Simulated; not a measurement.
# InSe: zone-centre modes as displacements

InSe in the trigonal space group R3m; a = 4.000 Å and c = 25.320 Å. Drawn are two of the zone-centre modes. The arrows give direction and relative size of each atom's displacement. Modes computed with PBEsol by linear response (a plane-wave cutoff of 420 eV and 9 × 9 × 9 k-points).

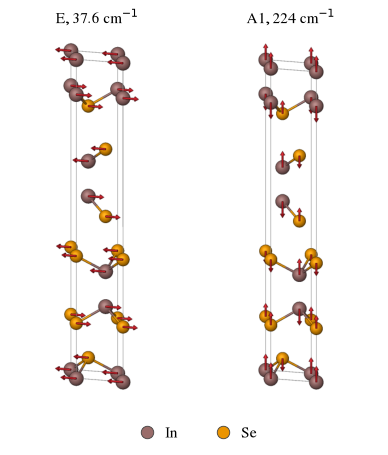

The E mode at 37.6 cm⁻¹ is twofold, so the motion can also point elsewhere; in it In has 62 % of the kinetic energy. The A1 mode at 224 cm⁻¹: In has 69 % of the kinetic energy.

Cost of the run (DFPT phonons, PBEsol, InSe, 4 atoms, k-mesh 9×9×9, cutoff 420 eV): 2.9 min of wall time on 8 threads of Arm Neoverse V2, shared host.
